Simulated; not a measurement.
# The crystal structure of PbTeO₃

PbTeO₃ (space group P4₁, No. 76), a = 5.362 Å and c = 11.999 Å. The picture shows the structure after relaxing cell and atoms with r²SCAN.

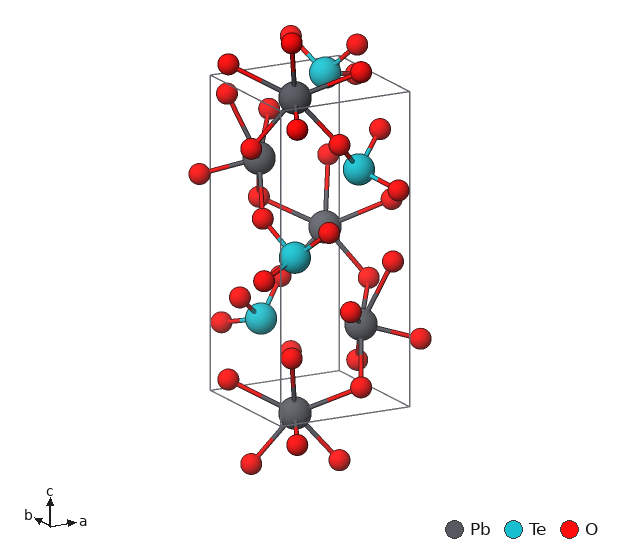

Thin lines mark the conventional cell. Atoms beyond the cell are drawn where they complete the neighbours of those inside.

Each Pb has six O neighbours, 2.25–2.73 Å away. Each Te has three O neighbours, 1.87–1.89 Å away. Each O is bound to two Pb and one Te. Taken together, the bonds run through the whole crystal in three dimensions.

The conventional cell holds 4 formula units in 345.0 Å³, which makes a density of 7.37 g/cm³. The run says nothing on whether this crystal structure is the stable one.

Measured cost: 2.4 min on 4 threads of Arm Neoverse V2, shared host (cell relaxation, r2SCAN, TePbO3, 20 atoms, k-mesh 5×5×3, cutoff 500 eV).
